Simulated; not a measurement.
# The self-interstitial Br_i (6-fold void) in SrBr2 (Pnma) at charge −1, part 2 of 2

One charge state (−1) of a self-interstitial in SrBr2 (Pnma), run in a cell of 72 host atoms with 1 Br put in.

Plane-wave PAW DFT, PBEsol; relaxation and single points of a defect supercell at fixed charge in a uniform background.

So far: The starting structure; Relaxation, PBEsol.

## 3. Single point

Level of this step: plane-wave PAW DFT, PBEsol; single point of a charged defect supercell on the structure relaxed with PBEsol; PAW set soft_1.

Defect states can disperse in a cell of this size, so the energy is taken again at a 2×2×2 shifted mesh, on the relaxed structure. This run also reports how far each state near the gap is spread.

The sampling is now a 2×2×2 shifted mesh.

The input, qm1.point/input.yaml:

```yaml
crystal:
  checkpoint: "../qm1.relax.run"
  host: checkpoint
total_charge: -1
basis:
  ecutwfc: 420
  xc_grid: 2
hamiltonian:
  xc: pbesol
  pseudopotentials: { kind: paw, paw: { folder: soft_1 }, xc_functional: pbe }
kpoints:
  mp_grid: { grid: [2, 2, 2], shift: [0.5, 0.5, 0.5] }
scf:
  occupations: { method: fermi_dirac, width: 0.01 }
  max_iter: 80
output:
  forces: true
  eigenvalues: true
  charged_corrections:
    epsilon: [3.26, 3.26, 3.29]
    static_epsilon: [6.43, 6.55, 6.35]
    defect_position: [0.824038, 0.75, 0.29641]
  eigenstates: { localisation: true }
  populations: true
  band_densities: [{ bands: [v1, v1] }, { bands: [c1, c1] }]
  write_density: true
  write_potential: true
  volumetric_format: npy
checkpoint:
  read: "../qm1.relax.run"
  write: "../qm1.point.run"
  compress: false
  write_wavefunctions: false
  write_every: 100000
```

Command:

```bash
$ dft run input.yaml --threads 8 --pin off --max-ram 15073MiB --backend cpu --events-out ev --progress --plain --runs-dir out
```

Numbers of over 12 decimals in the logs are rounded to 6 here.

What it wrote:

```text
[...]
crystal.checkpoint: the structure is that of <dir>, a `relax` run, at its step 5: its result, under pbesol at a charge of -1 e; 73 atoms read, 0 with a starting moment; crystal.structure_sha256 for this input is
[...]
Crystal: 73 atoms, lattice volume = 2431.172 Å³
Basis set: ecut = 420 eV, 47533 PW (Γ), exchange–correlation on 160×192×216 points (8 copies of the dense FFT grid, shifted against one another)
Bands: 365, of which v1, the nominal top of the filled ones, is band 292 counted from 1 (291 counted from 0)
Symmetry: 1 space group operations
[...]
k-points: 4 of 8 (time reversal used)
[...]
Stability of the state it starts from, as read at its close in the unpolarized treatment: not read negative (Ritz values of 1 − χ₀K, real part plus size of imaginary part, from 1.0 to 2.0, by its mixing steps under no symmetry)
[...]
iter 1 solved again at ethr=4.78e-8 eV; its pass at ethr=3.10e-3 eV (dr2=2.79e-4 eV) is discarded
[...]
SCF iter   3: F=-218050.793376 eV  HF=-218050.793376 eV  |F-HF|=1.02e-8  |Δ(HF+E_count)|=   1.06e-7  Δρ=6.22e-7  dr2=1.58e-8  ethr=1.71e-11  ⟨swp⟩=14.2  Hψ=13823  notcnv=0
SCF 1 converged in 3 iterations: F = -218050.793376 eV  dr2 = 1.58e-8
[...]
SCF converged after 3 iterations
Free energy (F): -218050.793376 eV
[...]
Internal energy: -218050.793376 eV  (E = F + TS)
E sigma→0 (E₀):  -218050.793376 eV
Fermi energy:    5.692820 eV
[...]
--- Forces (eV/Å), atoms counted from 1 ---
  atom   1  Sr     0.00213109    -0.00641904     0.00739380
  atom   2  Sr    -0.00198764    -0.00025965    -0.01075841
  [... 25 atoms left out ...]
  atom  28  Sr    -0.00256489     0.00464973    -0.00315673
  [... 5 atoms left out ...]
  atom  34  Br    -0.00053076     0.00166593    -0.00161260
  atom  35  Br    -0.00061165     0.00615778     0.00476110
  [... 13 atoms left out ...]
  atom  49  Sr    -0.00830269     0.00094411     0.01111221
  [... 2 atoms left out ...]
  atom  52  Sr    -0.00069337    -0.00364149    -0.00377504
  [... 1 atom left out ...]
  atom  54  Br     0.00092813    -0.00073941    -0.00278359
  [... 2 atoms left out ...]
  atom  57  Br     0.00647473    -0.00021339     0.00486044
  atom  58  Br    -0.00034920    -0.00285021    -0.00174791
  atom  59  Br    -0.00036744    -0.00570366     0.00547714
  [... 13 atoms left out ...]
  atom  73  Br     0.00894299    -0.00014271     0.00223282
  max |Σ_I F_I| component: 1.07e-5 eV/Å
[...]
F Makov-Payne    = n/a  (the rows are of the electrons' constant alone; dft place-levels tells what screens the charge)
[...]
--- Band table (eV) ---
[...]
[... further k-points left out ...]
--- Löwdin populations: 73 sites ---
  site symbol       q [e]
     0     Sr      8.4120
     1     Sr      8.4104
  [... 25 atoms left out ...]
    27     Sr      8.4129
  [... 5 atoms left out ...]
    33     Br      7.6757
    34     Br      7.6704
  [... 13 atoms left out ...]
    48     Sr      8.4075
  [... 2 atoms left out ...]
    51     Sr      8.4129
  [... 1 atom left out ...]
    53     Br      7.6733
  [... 2 atoms left out ...]
    56     Br      7.6808
    57     Br      7.6758
    58     Br      7.6704
  [... 13 atoms left out ...]
    72     Br      7.6710
  spilling = 0.009966 (of n_electrons = 584.000000)
--- Band densities, each state counted as filled ---
  window                                       electrons  max residual (eV)  cut levels
  bands: [v1, v1]                               2.000000             2.9e-9           0
  bands: [c1, c1]                               2.000000             1.4e-4           0
```

Wall time 7.3 min (8 threads of Arm Neoverse N1, shared host); peak memory 13 GiB.

Under PBEsol at a 2×2×2 shifted mesh the largest force component on this structure is 0.02 eV/Å.

From eigenstates.tsv, first k-point; energies on the run's zero. The participation number counts the atoms that a state is spread over, of 73; bands count from 0.

```csv
spin,band,energy (eV),occupation,participation,largest share on,share
both,286,2.844,2.00,12.0,Br58,0.20
both,287,2.860,2.00,13.9,Br34,0.20
both,288,2.885,2.00,22.0,Br69,0.14
both,289,3.520,2.00,3.9,Br73,0.47
both,290,3.570,2.00,3.5,Br73,0.49
both,291,3.592,2.00,3.4,Br73,0.49
both,292,7.792,0.00,69.7,Sr16,0.02
both,293,7.914,0.00,54.6,Sr16,0.04
both,294,7.960,0.00,49.9,Sr16,0.05
both,295,8.025,0.00,41.4,Sr15,0.07
both,296,8.056,0.00,46.4,Sr16,0.06
```

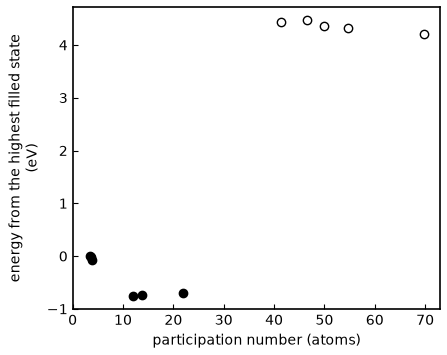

States next to the filling edge at the first k-point: energy against spread. Filled marks are occupied, open marks empty.

Under PBEsol at the first k-point of a 2×2×2 shifted mesh, the highest filled state is spread over 3 of 73 atoms, and the lowest empty one, 4.20 eV above it, is spread over 70 of 73 atoms.

Löwdin populations of the atoms near the centre, and their excess over far atoms of the same element, which can also hold differences between inequivalent host sites (the log counts sites from 0):

```csv
atom,distance from the centre (Å),electrons,excess
Br73,0.27,7.671,-0.009
Sr28,2.80,8.413,0.003
Sr52,2.81,8.413,0.003
Sr49,3.13,8.407,-0.003
Br54,3.15,7.673,-0.007
Br34,3.29,7.676,-0.005
Br58,3.30,7.676,-0.005
Br57,3.39,7.681,0.000
```

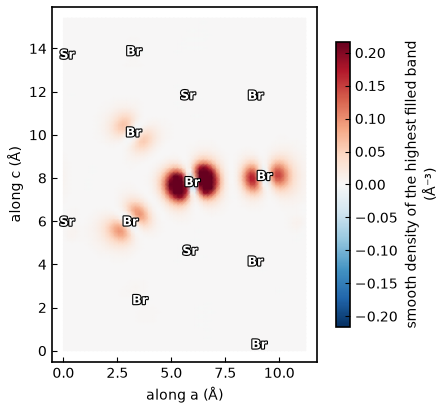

Smooth density of the highest filled band in the ac plane at fractional y = 0.750, through the centre, with atoms of Sr and Br within 0.45 Å of it.

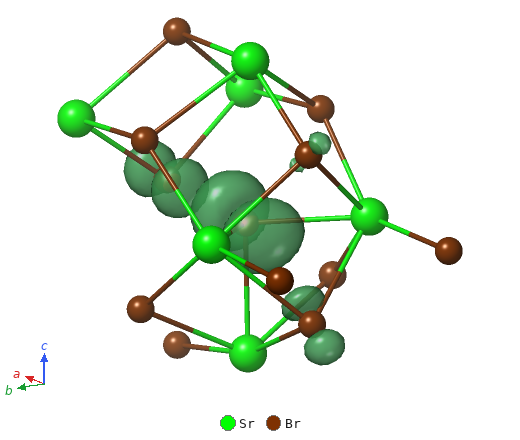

Surfaces of smooth density of the highest filled band = ±0.049 Å⁻³, which hold about 50 % of the integral of its size. The two colours are the two signs. Atoms within 5.5 Å of the centre are drawn.

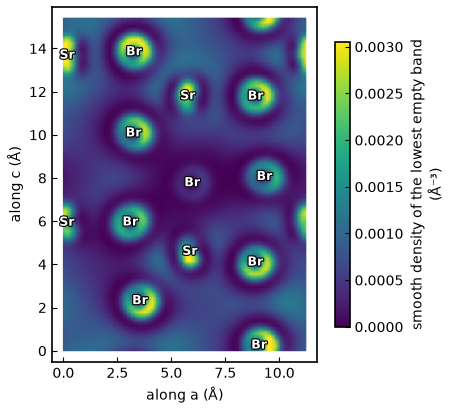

Smooth density of the lowest empty band in the ac plane at fractional y = 0.750, through the centre, with atoms of Sr and Br within 0.45 Å of it.

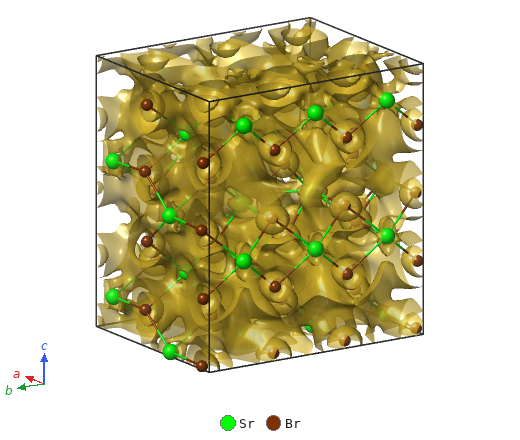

Surface of smooth density of the lowest empty band = 7.8e-4 Å⁻³, which holds about 70 % of the integral of its size.

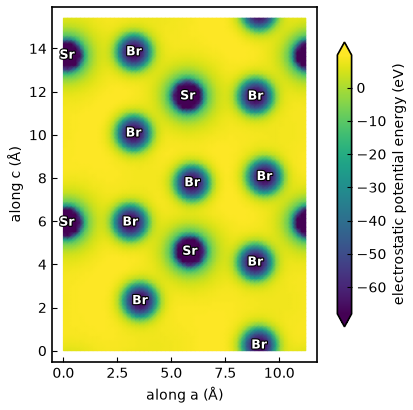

Electrostatic potential energy in the ac plane at fractional y = 0.750, through the centre, with atoms of Sr and Br within 0.45 Å of it. With pseudopotentials it is smooth inside the atoms' cores, unlike the true potential.

From the caveats of place-levels on the PBEsol run of this state at a 2×2×2 shifted mesh, each cut to its opening words:

- charge −1: it parts from the run at its places by a charge that spreads by about 2.2 Å along one vector (1.9 Å or more is wide), by its potential at epsilon [3.26, 3.26, [...]

## 4. Outcome

| Item | Value |
| --- | --- |
| charge | −1 |
| total moment | none, the run has no spin polarisation |
| energy gained in the first finished relaxation of this state as set up | 1.83 eV, from the start as set up |
| largest displacement from the places given at the start | 0.40 Å |
| neighbours of Br73 | Sr 2.97, Sr 2.97, Sr 3.18, Br 3.27, Br 3.27, Br 3.36, Br 3.40 Å |
| highest filled state at the first k-point | spread over 3 of 73 atoms |
| lowest empty state at the first k-point | 4.20 eV above it, spread over 70 of 73 atoms |

**Reading.** At charge −1 the cell relaxes by 1.83 eV from its start (a figure that depends in part on that start) in its first finished relaxation; after the last one (PBEsol) atoms stand up to 0.40 Å from the places given at the start; at the first k-point the highest filled state is spread over 3 of 73 atoms and the lowest empty one lies 4.20 eV above it. place-levels (PBEsol) holds charge −1 at 0 μB, and puts (0/−1) at 0.97 eV above the valence top, with a gap of 4.42 eV. The energy fell by 1.834 eV from the randomly displaced start; against the sites as typed, Br58 ends farthest off, by 0.40 Å, once the mean shift is taken out. Against a neutral run at the same places, place-levels reads the difference in charge as wide (2.19 Å where it is widest against the cell, wide from 1.94 Å); the carrier so read can be that of either run. Keep in mind: PBEsol makes the gap too small and tends to spread out bound carriers.

[Logs are printed without paths, hosts, clocks, repeated set-up lines and the standing remarks that a program may print on its own settings, such as how far it seeks lower states.]

[Hosts, paths, dates, database ids (printed as entryN), source tags and the programs' standing remarks are cut or masked in the printed files.]

[A defect's name tells the site on which it was built; relaxed atoms can leave that site.]

[For some hosts the program warned that the k-mesh of the response run may be too coarse for force constants and the static dielectric constant; such warnings are not shown here.]
